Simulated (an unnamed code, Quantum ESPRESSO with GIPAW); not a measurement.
# ⁴³Ca MAS NMR of CaSO₄·₂H₂O at two fields

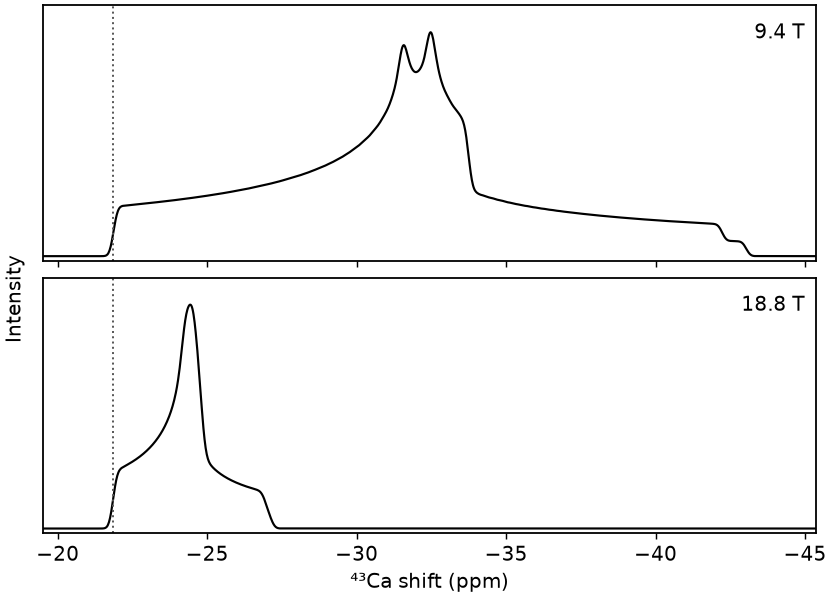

CaSO₄·₂H₂O, monoclinic, space group C2/c (No. 15). Shieldings were computed by the GIPAW method with PBEsol in Quantum ESPRESSO, after the atoms had been relaxed in the given cell. The field gradients at the nuclei come from a PBEsol calculation by the unnamed code on the same atoms. A straight line, fitted to 4 measured shifts of other solids with a scatter of 6.7 ppm, turns shielding into shift; the zero is Ca²⁺ in water. ⁴³Ca has spin 7/2. Drawn is its central transition under fast spinning, to second order in the quadrupolar coupling, with 0.26 ppm of broadening; dotted lines mark the isotropic shift.

```
site                 neighbours  atoms in the computed cell  shift (ppm)  C_Q (MHz)     η
  Ca  eight O at 2.35 to 2.56 Å                           2        −21.8       1.46  0.91
```

The steps and horns of the line aren't separate sites; they belong to crystallites turned differently against the field. The second-order effect pulls the line to the right of its isotropic position, the centre of gravity of Ca by 9.5 ppm at 9.4 T and by 2.4 ppm at 18.8 T. In ppm it falls with the square of the field, so the line also narrows by the same factor, 4.0. Measured: C_Q = 1.28 MHz, against 1.46 MHz here, in “Calcium-43 chemical shift and electric field gradient tensor interplay: a sensitive probe of structure, polymorphism, and hydration” (2014, doi:10.1039/c4cp01180e).

Measured cost of this study's runs, whether or not they are used above (PBEsol, CaH4SO6, 24 atoms), on shared hosts:

| program | run | k-mesh | cutoff | hardware | wall time |
| --- | --- | --- | --- | --- | --- |
| unnamed code | SCF and fields at the nuclei | 3×3×4 | 420 eV | 4 threads of Arm Neoverse V1 | 6.1 s |

Each time is that of one step. Some steps read the files of earlier runs, which need not all be listed here.

[This study's Quantum ESPRESSO runs used a patched development version (8.0dev).]
